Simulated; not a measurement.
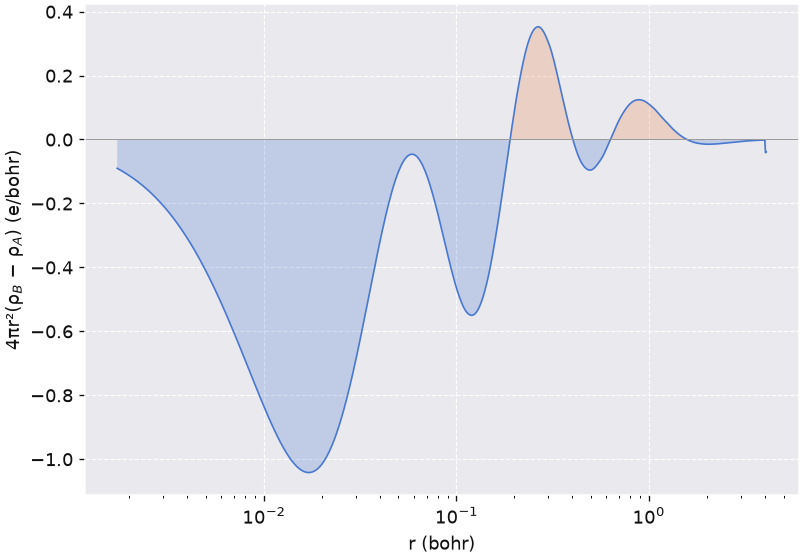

Cu⁺ (Z = 29, 28 electrons) in [Ar] 3d10 was computed with two values of the speed of light (atomic units): c = 137.036; c = 1370.36. Level of theory: Dirac Kohn-Sham, PBEsol, spin-unpolarised, spherical densities, point nucleus. Computed with the in-house radial solver.

The plot shows the radial density of run B less that of run A; on the logarithmic r axis, areas aren't charges.

Q: Assign A and B and describe the change of the density.

Answer: A is c = 137.036; B is c = 1370.36. B holds 0.11 electrons more than A where the difference is positive (most at r = 0.27 bohr) and 0.11 electrons fewer where it is negative (most at r = 0.017 bohr), with no net change.

Two timed runs behind this took 0.11 s of wall time each, on one thread (processor not recorded).
